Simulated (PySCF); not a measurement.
# C2H2O2: a look at the electrons, part 2 of 3

For C2H2O2, the scripts below treat its π system by CASSCF and NEVPT2, compute its lowest excited states and localise its valence orbitals.

PySCF 2.14.0; Gaussian basis, gas phase.

### 4 Excited states (PBE0/6-31+g*)

Contents of input.py:

```python
import numpy as np
from pyscf import gto, scf, dft, tdscf
from pyscf.scf import atom_ks, atom_hf
from scipy.linalg import block_diag

def solve(mol, dm0=None, hcore=None):
    mf = (dft.UKS if mol.spin else dft.RKS)(mol, xc='pbe0')
    mf.grids.level = 3
    mf = mf.density_fit(auxbasis='def2-universal-jkfit')
    mf.conv_tol, mf.max_cycle = 1e-8, 80
    if hcore is not None:
        mf.get_hcore = lambda *args: hcore
    mf.kernel(dm0)
    if not mf.converged:
        mf = mf.newton().run(mf.mo_coeff, mf.mo_occ, max_cycle=30)
    assert mf.converged, 'SCF not converged'
    return mf

mol = gto.M(atom='''
O      1.72444    -0.16570     0.00000
C      0.65793     0.37780     0.00000
C     -0.65793    -0.37780     0.00000
O     -1.72444     0.16570     0.00000
H      0.53832     1.47582     0.00000
H     -0.53832    -1.47582     0.00000
''', basis='6-31+g*', charge=0, spin=0, verbose=4)
mf = solve(mol)
td = mf.TDDFT()
td.nstates, td.singlet, td.conv_tol = 6, True, 1e-5
td.kernel()
td.analyze()
x, y = np.array([p[0] for p in td.xy]), np.array([p[1] + 0 * p[0] for p in td.xy])
f, mu = td.oscillator_strength(), td.transition_dipole()
nto = [td.get_nto(state=i + 1, verbose=4) for i in range(len(td.e))]
# spherically averaged free atoms, for the promolecule
atm = atom_ks.get_atm_nrks(mol, xc='pbe0')
pro = block_diag(*[(atm[a[0]][2] * atm[a[0]][3]) @ atm[a[0]][2].T for a in mol._atom])
np.savez('result.npz', e=td.e, f=f, ok=td.converged, w=[n[0] for n in nto], nto=[n[1] for n in nto], x=x, y=y, c=mf.mo_coeff, occ=mf.mo_occ, eps=mf.mo_energy, pro=pro, mu=mu)
```

Command:

```
$ OMP_NUM_THREADS=1 python input.py
```

Output:

```text
[ENV] PYSCF_TMPDIR <dir>
[ENV] PYSCF_MAX_MEMORY 1375
[INPUT] verbose = 4
[INPUT] num. atoms = 6
[INPUT] num. electrons = 30
[INPUT] charge = 0
[INPUT] spin (= nelec alpha-beta = 2S) = 0
[INPUT] symmetry False subgroup None
[INPUT] Mole.unit = angstrom
[INPUT] Symbol           X                Y                Z      unit          X                Y                Z       unit  Magmom
[INPUT]  1 O      1.724440000000  -0.165700000000   0.000000000000 AA    3.258719318245  -0.313127618840   0.000000000000 Bohr   0.0
[INPUT]  2 C      0.657930000000   0.377800000000   0.000000000000 AA    1.243307509135   0.713938529861   0.000000000000 Bohr   0.0
[INPUT]  3 C     -0.657930000000  -0.377800000000   0.000000000000 AA   -1.243307509135  -0.713938529861   0.000000000000 Bohr   0.0
[INPUT]  4 O     -1.724440000000   0.165700000000   0.000000000000 AA   -3.258719318245   0.313127618840   0.000000000000 Bohr   0.0
[INPUT]  5 H      0.538320000000   1.475820000000   0.000000000000 AA    1.017277367376   2.788895609156   0.000000000000 Bohr   0.0
[INPUT]  6 H     -0.538320000000  -1.475820000000   0.000000000000 AA   -1.017277367376  -2.788895609156   0.000000000000 Bohr   0.0

nuclear repulsion = 102.224259359059
number of shells = 36
number of NR pGTOs = 132
number of NR cGTOs = 76
basis = 6-31+g*
ecp = {}

******** <class 'pyscf.df.df_jk.DFRKS'> ********
method = DFRKS
initial guess = minao
damping factor = 0
level_shift factor = 0
DIIS = <class 'pyscf.scf.diis.CDIIS'>
diis_start_cycle = 1
diis_space = 8
diis_damp = 0
SCF conv_tol = 1e-08
SCF conv_tol_grad = None
SCF max_cycles = 80
direct_scf = False
XC library pyscf.dft.libxc version 7.0.0
    S. Lehtola, C. Steigemann, M. J.T. Oliveira, and M. A.L. Marques.,  SoftwareX 7, 1–5 (2018)
XC functionals = pbe0
    C. Adamo and V. Barone.,  J. Chem. Phys. 110, 6158 (1999)
    M. Ernzerhof and G. E. Scuseria.,  J. Chem. Phys. 110, 5029 (1999)
radial grids:
    Treutler-Ahlrichs [JCP 102, 346 (1995); DOI:10.1063/1.469408] (M4) radial grids

becke partition: Becke, JCP 88, 2547 (1988); DOI:10.1063/1.454033
pruning grids: <function nwchem_prune at 0xf5a697897600>
grids dens level: 3
symmetrized grids: False
atomic radii adjust function: <function treutler_atomic_radii_adjust at 0xf5a6978d0540>
small_rho_cutoff = 0
Set gradient conv threshold to 0.0001
Initial guess from minao.
tot grids = 76016
******** <class 'pyscf.df.df.DF'> ********
auxbasis = def2-universal-jkfit
init E= -228.113200356894
  HOMO = -0.299258232237777  LUMO = -0.176466348544109  gap/eV = 3.34134
cycle= 1 E= -227.393371524717  delta_E= 0.72  |g|= 0.933  |ddm|= 2.52
  HOMO = -0.198719000822356  LUMO = -0.072651376203372  gap/eV = 3.43047
cycle= 2 E= -226.707738382109  delta_E= 0.686  |g|=  2.1  |ddm|= 2.49
  HOMO = -0.282566473010342  LUMO = -0.114895251308625  gap/eV = 4.56257
cycle= 3 E= -227.573669317275  delta_E= -0.866  |g|= 0.0567  |ddm|= 1.76
  HOMO = -0.295346797363738  LUMO = -0.124756619980186  gap/eV = 4.64200
cycle= 4 E= -227.57415659869  delta_E= -0.000487  |g|= 0.0298  |ddm|= 0.0855
  HOMO = -0.290730707630414  LUMO = -0.1186452353102  gap/eV = 4.68268
cycle= 5 E= -227.574371232011  delta_E= -0.000215  |g|= 0.006  |ddm|= 0.032
  HOMO = -0.29123960577124  LUMO = -0.118971961194436  gap/eV = 4.68764
cycle= 6 E= -227.574377853416  delta_E= -6.62e-06  |g|= 0.00133  |ddm|= 0.00515
  HOMO = -0.291306217155165  LUMO = -0.118989942568274  gap/eV = 4.68896
cycle= 7 E= -227.57437820397  delta_E= -3.51e-07  |g|= 5.03e-05  |ddm|= 0.00176
  HOMO = -0.291307521683067  LUMO = -0.118988403065606  gap/eV = 4.68904
cycle= 8 E= -227.574378204594  delta_E= -6.24e-10  |g|= 9.26e-06  |ddm|= 9.19e-05
  HOMO = -0.291306129824188  LUMO = -0.118986708591229  gap/eV = 4.68905
Extra cycle  E= -227.574378204605  delta_E= -1.13e-11  |g|= 6.05e-06  |ddm|= 2.15e-05
converged SCF energy = -227.574378204605

******** <class 'pyscf.tdscf.rks.TDDFT'> for <class 'pyscf.df.df_jk.DFRKS'> ********
nstates = 6 singlet
deg_eia_thresh = 1.000e-03
wfnsym = None
conv_tol = 1e-05
eigh lindep = 1e-12
eigh level_shift = 0
eigh max_cycle = 100

Excitation energies (eV)
[2.60029096 4.24973009 6.38069762 7.37175229 7.54681214 7.94544932]

** Singlet excitation energies and oscillator strengths **
Excited State   1:      2.60029 eV    476.81 nm  f=0.0002
      15 -> 16        0.70395
Excited State   2:      4.24973 eV    291.75 nm  f=0.0000
      14 -> 16       -0.68569
      15 -> 17        0.16530
Excited State   3:      6.38070 eV    194.31 nm  f=0.0000
      14 -> 16       -0.16702
      15 -> 17       -0.68255
Excited State   4:      7.37175 eV    168.19 nm  f=0.0000
      15 -> 18        0.70279
Excited State   5:      7.54681 eV    164.29 nm  f=0.1178
      15 -> 19       -0.69944
Excited State   6:      7.94545 eV    156.04 nm  f=0.1820
      13 -> 16       -0.48725
      15 -> 20       -0.49516

** Transition electric dipole moments (AU) **
state          X           Y           Z        Dip. S.      Osc.
  1        -0.0000      0.0000     -0.0502      0.0025      0.0002
  2         0.0000      0.0000      0.0000      0.0000      0.0000
  3        -0.0000     -0.0000     -0.0000      0.0000      0.0000
  4        -0.0000      0.0000      0.0000      0.0000      0.0000
  5         0.0519     -0.7964     -0.0000      0.6370      0.1178
  6         0.9265      0.2764     -0.0000      0.9347      0.1820

** Transition velocity dipole moments (imaginary part, AU) **
state          X           Y           Z        Dip. S.      Osc.
  1         0.0000     -0.0000      0.0114      0.0001      0.0009
  2        -0.0000      0.0000     -0.0000      0.0000      0.0000
  3         0.0000     -0.0000      0.0000      0.0000      0.0000
  4        -0.0000      0.0000      0.0000      0.0000      0.0000
  5         0.0119     -0.2182      0.0000      0.0477      0.1147
  6         0.2579      0.0854      0.0000      0.0738      0.1685

** Transition magnetic dipole moments (imaginary part, AU) **
state          X           Y           Z
  1        -0.0000      0.0000      0.0000
  2         1.3340     -0.4355      0.0000
  3        -0.8697      0.5680     -0.0000
  4        -0.0000      0.0000      0.4827
  5         0.0000      0.0000     -0.0000
  6         0.0000      0.0000     -0.0000
State 1: 2.60029 eV  NTO largest component 0.9885737753182028
    occ-NTO: 0.999873 (MO #15)
    vir-NTO: 0.999670 (MO #16)
State 2: 4.24973 eV  NTO largest component 0.9399245686407114
    occ-NTO: 0.999718 (MO #14)
    vir-NTO: 0.999537 (MO #16)
State 3: 6.3807 eV  NTO largest component 0.9412518758175733
    occ-NTO: 0.999275 (MO #15)
    vir-NTO: 0.995548 (MO #17)
State 4: 7.37175 eV  NTO largest component 0.9906587212868573
    occ-NTO: 0.999963 (MO #15)
    vir-NTO: 0.998529 (MO #18)
State 5: 7.54681 eV  NTO largest component 0.9884898587312761
    occ-NTO: 0.999995 (MO #15)
    vir-NTO: 0.994696 (MO #19)
State 6: 7.94545 eV  NTO largest component 0.4992554097629549
    occ-NTO: 0.999791 (MO #15)
    vir-NTO: 0.987313 (MO #20)
Spherically averaged atomic KS for {'C', 'H', 'O'}

******** <class 'pyscf.scf.atom_ks.AtomSphAverageRKS'> ********
method = AtomSphAverageRKS
initial guess = vsap
damping factor = 0
level_shift factor = 0
diis_start_cycle = 1
diis_space = 12
SCF conv_tol = 1e-09
SCF conv_tol_grad = None
SCF max_cycles = 50
direct_scf = True
direct_scf_tol = 1e-13
XC library pyscf.dft.libxc version 7.0.0
    S. Lehtola, C. Steigemann, M. J.T. Oliveira, and M. A.L. Marques.,  SoftwareX 7, 1–5 (2018)
XC functionals = pbe0
    C. Adamo and V. Barone.,  J. Chem. Phys. 110, 6158 (1999)
    M. Ernzerhof and G. E. Scuseria.,  J. Chem. Phys. 110, 5029 (1999)
radial grids:
    Treutler-Ahlrichs [JCP 102, 346 (1995); DOI:10.1063/1.469408] (M4) radial grids

becke partition: Becke, JCP 88, 2547 (1988); DOI:10.1063/1.454033
pruning grids: <function nwchem_prune at 0xf5a697897600>
grids dens level: 3
symmetrized grids: False
atomic radii adjust function: <function treutler_atomic_radii_adjust at 0xf5a6978d0540>
User specified grid scheme (100, 434)
small_rho_cutoff = 0
Set gradient conv threshold to 3.16228e-05
tot grids = 24752
init E= 27.4161767335896
cycle= 1 E= 27.4146101465197  delta_E= -0.00157  |g|=    0  |ddm|= 0.128
cycle= 2 E= 27.4143978015916  delta_E= -0.000212  |g|=    0  |ddm|= 0.0885
cycle= 3 E= 27.4132031916979  delta_E= -0.00119  |g|=    0  |ddm|= 0.0445
cycle= 4 E= 27.4132027593827  delta_E= -4.32e-07  |g|=    0  |ddm|= 0.00377
cycle= 5 E= 27.4132006243891  delta_E= -2.13e-06  |g|=    0  |ddm|= 0.00189
cycle= 6 E= 27.4132006235298  delta_E= -8.59e-10  |g|=    0  |ddm|= 0.000168
Extra cycle  E= 27.4132006228199  delta_E= -7.1e-10  |g|=    0  |ddm|= 0.000154
Atomic HF for atom  O  converged. SCF energy = 27.4132006228199

******** <class 'pyscf.scf.atom_ks.AtomSphAverageRKS'> ********
method = AtomSphAverageRKS
initial guess = vsap
damping factor = 0
level_shift factor = 0
diis_start_cycle = 1
diis_space = 12
SCF conv_tol = 1e-09
SCF conv_tol_grad = None
SCF max_cycles = 50
direct_scf = True
direct_scf_tol = 1e-13
XC library pyscf.dft.libxc version 7.0.0
    S. Lehtola, C. Steigemann, M. J.T. Oliveira, and M. A.L. Marques.,  SoftwareX 7, 1–5 (2018)
XC functionals = pbe0
    C. Adamo and V. Barone.,  J. Chem. Phys. 110, 6158 (1999)
    M. Ernzerhof and G. E. Scuseria.,  J. Chem. Phys. 110, 5029 (1999)
radial grids:
    Treutler-Ahlrichs [JCP 102, 346 (1995); DOI:10.1063/1.469408] (M4) radial grids

becke partition: Becke, JCP 88, 2547 (1988); DOI:10.1063/1.454033
pruning grids: <function nwchem_prune at 0xf5a697897600>
grids dens level: 3
symmetrized grids: False
atomic radii adjust function: <function treutler_atomic_radii_adjust at 0xf5a6978d0540>
User specified grid scheme (100, 434)
small_rho_cutoff = 0
Set gradient conv threshold to 3.16228e-05
tot grids = 24752
init E= 64.6343977311732
cycle= 1 E= 64.5829695421114  delta_E= -0.0514  |g|=    0  |ddm|= 0.661
cycle= 2 E= 64.5685664637309  delta_E= -0.0144  |g|=    0  |ddm|= 0.451
cycle= 3 E= 64.5532197655089  delta_E= -0.0153  |g|=    0  |ddm|= 0.222
cycle= 4 E= 64.5528365251945  delta_E= -0.000383  |g|=    0  |ddm|= 0.0678
cycle= 5 E= 64.5525171397389  delta_E= -0.000319  |g|=    0  |ddm|= 0.0336
cycle= 6 E= 64.5525071395987  delta_E= -1e-05  |g|=    0  |ddm|= 0.0108
cycle= 7 E= 64.5524990484918  delta_E= -8.09e-06  |g|=    0  |ddm|= 0.00538
cycle= 8 E= 64.5524987895298  delta_E= -2.59e-07  |g|=    0  |ddm|= 0.00173
cycle= 9 E= 64.5524985809915  delta_E= -2.09e-07  |g|=    0  |ddm|= 0.000864
cycle= 10 E= 64.5524985742929  delta_E= -6.7e-09  |g|=    0  |ddm|= 0.000278
cycle= 11 E= 64.5524985689025  delta_E= -5.39e-09  |g|=    0  |ddm|= 0.000139
cycle= 12 E= 64.5524985686498  delta_E= -2.53e-10  |g|=    0  |ddm|= 1.44e-05
Extra cycle  E= 64.5524985686131  delta_E= -3.67e-11  |g|=    0  |ddm|= 2.06e-05
Atomic HF for atom  C  converged. SCF energy = 64.5524985686131

******** <class 'pyscf.scf.atom_ks.AtomSphAverageRKS'> ********
method = AtomSphAverageRKS
initial guess = vsap
damping factor = 0
level_shift factor = 0
diis_start_cycle = 1
diis_space = 12
SCF conv_tol = 1e-09
SCF conv_tol_grad = None
SCF max_cycles = 50
direct_scf = True
direct_scf_tol = 1e-13
XC library pyscf.dft.libxc version 7.0.0
    S. Lehtola, C. Steigemann, M. J.T. Oliveira, and M. A.L. Marques.,  SoftwareX 7, 1–5 (2018)
XC functionals = pbe0
    C. Adamo and V. Barone.,  J. Chem. Phys. 110, 6158 (1999)
    M. Ernzerhof and G. E. Scuseria.,  J. Chem. Phys. 110, 5029 (1999)
radial grids:
    Treutler-Ahlrichs [JCP 102, 346 (1995); DOI:10.1063/1.469408] (M4) radial grids

becke partition: Becke, JCP 88, 2547 (1988); DOI:10.1063/1.454033
pruning grids: <function nwchem_prune at 0xf5a697897600>
grids dens level: 3
symmetrized grids: False
atomic radii adjust function: <function treutler_atomic_radii_adjust at 0xf5a6978d0540>
User specified grid scheme (100, 434)
small_rho_cutoff = 0
Set gradient conv threshold to 3.16228e-05
tot grids = 26240
init E= 101.797009371313
cycle= 1 E= 101.792640623585  delta_E= -0.00437  |g|=    0  |ddm|= 0.135
cycle= 2 E= 101.792639575212  delta_E= -1.05e-06  |g|=    0  |ddm|= 0.00206
cycle= 3 E= 101.792639574318  delta_E= -8.94e-10  |g|=    0  |ddm|= 6.02e-05
Extra cycle  E= 101.792639574317  delta_E= -7.53e-13  |g|=    0  |ddm|= 1.74e-06
Atomic HF for atom  H  converged. SCF energy = 101.792639574317
```

Run time: 1.9 min. Hardware: 1 thread of Arm Neoverse V2, shared host; peak memory 0.48 GiB.

The free atoms at the end serve only for the promolecule density; their printed energies are not used.

### 5 Analysis of result.npz

Full linear response singlet states:

```
state  energy (eV)      f  leading pair's weight
   S1         2.60  0.000                   0.99
   S2         4.25  0.000                   0.94
   S3         6.38  0.000                   0.94
   S4         7.37  0.000                   0.99
   S5         7.55  0.118                   0.99
   S6         7.95  0.182                   0.50
```

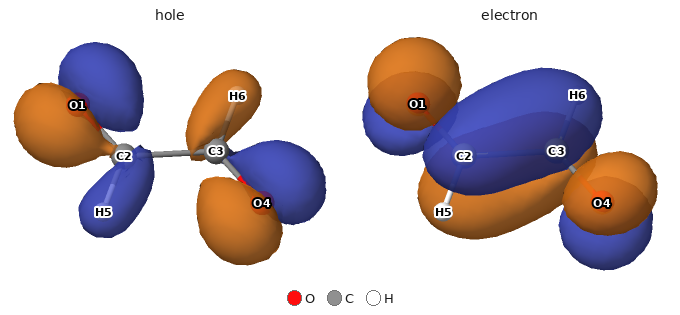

Leading natural transition orbital pair of S₂ (full linear response singlet states); the surfaces enclose about 85 % of each orbital's density.

*What kind of excitation is it, and where does it lie?*

4.25 eV (292 nm), f = 0.000 (dark), n → π*; the leading pair carries 94 %; hole on O1 and O4 (38 % each) and C2 and C3 (9 % each), electron on C2 and C3 (25 % each) and O1 and O4 (23 % each); their centroids lie 0.0 Å apart. In canonical orbitals it is mainly HOMO−1 → LUMO (94 %). The HOMO–LUMO gap is 4.69 eV.

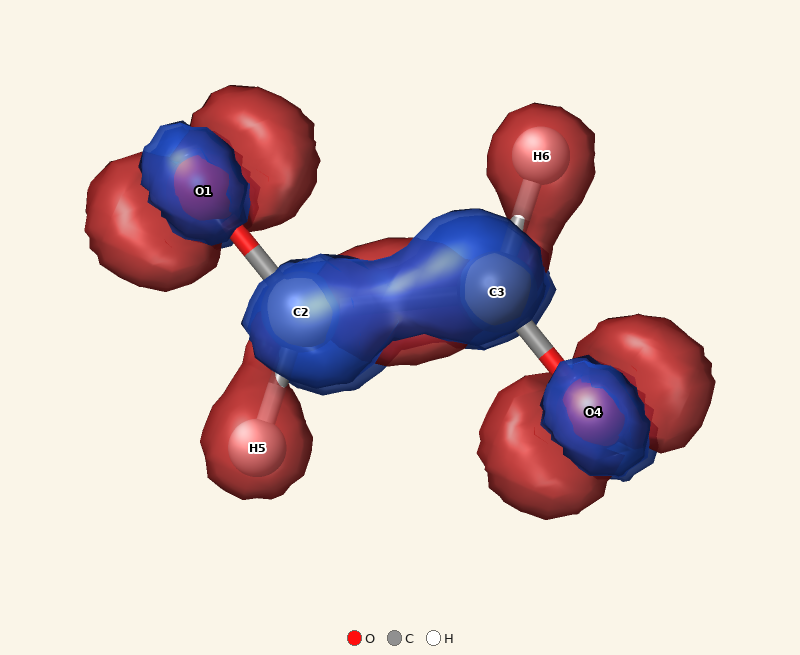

Unrelaxed difference density of S₁ less the ground state (full linear response singlet states), ±0.05 e/Å³; blue: gain, red: loss.

*How does the charge move on excitation?*

0.69 e is displaced in all, of which about 0.2 e passes between atoms: O1 and O4 (0.07 e each) and H5 and H6 (0.05 e each) lose electrons and C2 and C3 (0.12 e each) gain them. The state: 2.60 eV (477 nm), f = 0.000 (dark), n → π*; the leading pair carries 99 %; hole on O1 and O4 (31 % each), C2 and C3 (13 % each) and H5 and H6 (7 % each), electron on C2 and C3 (25 % each) and O1 and O4 (23 % each); their centroids lie 0.0 Å apart.

(Part 2 of 3 ends here.)
